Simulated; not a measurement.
Run report: N$_{2}$, geometry relaxation

System: N$_{2}$.
Method: RKS PBE0-D4/def2-TZVP.

Figures and captions count atoms from 1; the log counts them from 0 in places.

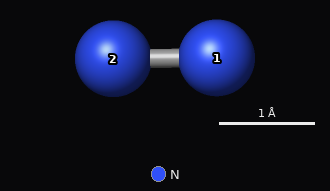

*The structure as given in the input (ball-and-stick view, seen on its broad side; atoms are numbered from 1 in the order of the input).*

Bond lengths as drawn: N–N 1.09 Å.

**Input**
```yaml
crystal:
  periodic: [false, false, false]
  atoms:
    - {symbol: N, position_ang: [-0.415512, -0.184409, 1.691319]}
    - {symbol: N, position_ang: [0.532739, 0.109385, 2.140081]}
basis:
  gaussian: {orbitals: def2-TZVP}
hamiltonian: {xc: pbe0, dispersion: d4}
relax: {f_tol: 0.005, max_steps: 200}
```

Run on 2 threads of Arm Neoverse V1, 23 GiB of memory available, shared host.

Launch command:
```bash
dft run in.yaml --threads 2 --pin off --events-out ev --progress --plain --max-ram 5222MiB
```

**Output**
```
Functional definition: PBE0
  name "PBE0"
  cite "Adamo & Barone, J. Chem. Phys. 110, 6158 (1999) doi:10.1063/1.478522"
  cite "Perdew, Burke & Ernzerhof, Phys. Rev. Lett. 77, 3865 (1996) doi:10.1103/PhysRevLett.77.3865"
  parent pbe
  parameter a = 0.25
  parameter kappa = 0.804
  parameter beta = 0.06672455060314922
  exchange = (1 - a)*pbe_x(kappa = kappa, mu = beta*pi^2/3) + a*exact_x
  correlation = pbe_c(beta = beta)
310 factors; their error is unknown
mean field evaluation 1: about -2977.2106 eV, gradient 2.3e1 eV
mean field evaluation 2: about -2977.7439 eV, gradient 1.5e1 eV
mean field evaluation 4: about -2978.1695 eV, gradient 6.8e-2 eV
mean field evaluation 8: about -2978.1854 eV, gradient 3.4e-3 eV
mean field -2978.18540661 eV, -109.4462950064 hartree, gradient 3.7e-6 eV, S^2 0.000000; 0 other end points of the search recorded, 0 dependent functions left out
the calculation of the forces begins
reference -2978.18542233 eV, -109.4462955841 hartree; 7, 7 occupied and 55, 55 virtual orbitals, 310 factors
relax step   1: F+E_penalty+E_count = -2978.19339586 eV  Δ(F+E_penalty+E_count) = +0.000e0 eV  max|allowed force component| = 5.285e-3 eV/Å  Δτ_max = 0.0000 Å  (22 SCF iters, accepted)
these checks for a lower state are left out or cut short: starts, cluster_reference, orbital_swaps, neighbouring_geometries, increment
310 factors; their error is unknown
mean field evaluation 16: about -2978.1853 eV, gradient 2.5e-1 eV
mean field -2978.18540672 eV, -109.4462950105 hartree, gradient 4.7e-6 eV, S^2 0.000000; 0 other end points of the search recorded, 0 dependent functions left out
the calculation of the forces begins
reference -2978.18542244 eV, -109.4462955883 hartree; 7, 7 occupied and 55, 55 virtual orbitals, 310 factors
relax step   2: F+E_penalty+E_count = -2978.19339598 eV  Δ(F+E_penalty+E_count) = -1.121e-7 eV  max|allowed force component| = 9.826e-4 eV/Å  Δτ_max = 0.0000 Å  (28 SCF iters, accepted)
310 factors; their error is unknown
mean field evaluation 32: about -2978.1695 eV, gradient 6.8e-2 eV
mean field -2978.18540672 eV, -109.4462950105 hartree, gradient 4.7e-6 eV, S^2 0.000000; 1 other end points of the search recorded, 0 dependent functions left out
the calculation of the forces begins
reference -2978.18542244 eV, -109.4462955883 hartree; 7, 7 occupied and 55, 55 virtual orbitals, 310 factors
Total energy: -2978.19341170 eV, -109.4465891879 hartree
Atom 0 at    -0.415532    -0.184415     1.691310 Å, force     0.000983     0.000304     0.000465 eV/Å
Atom 1 at     0.532759     0.109391     2.140090 Å, force    -0.000983    -0.000304    -0.000465 eV/Å
Dipole moment:     0.000000     0.000000    -0.000000 e Å
```

**Trajectory as extended XYZ (Å, eV, eV/Å), 2 frames, from step=1 to step=2**
```
2
Properties=species:S:1:pos:R:3:forces:R:3 step=1 energy=-2978.19340
N    -0.4155   -0.1844    1.6913   -0.0053  -0.0016  -0.0025
N     0.5327    0.1094    2.1401    0.0053   0.0016   0.0025
2
Properties=species:S:1:pos:R:3:forces:R:3 step=2 energy=-2978.19340
N    -0.4155   -0.1844    1.6913    0.0010   0.0003   0.0005
N     0.5328    0.1094    2.1401   -0.0010  -0.0003  -0.0005
```

**Summary**

| quantity | value |
| --- | --- |
| outcome | converged |
| total energy | −2978.1934 eV |
| mean-field energy | −2978.1854 eV |
| dispersion energy | −0.0080 eV |
| SCF solution under orbital rotations | stable |
| largest force (length of the vector) at the end | 0.001 eV/Å |
| dipole moment | 0.00 D |
| wall time | 0.85 s (CPU time 1.5 s) |
| peak memory | 0.31 GiB |
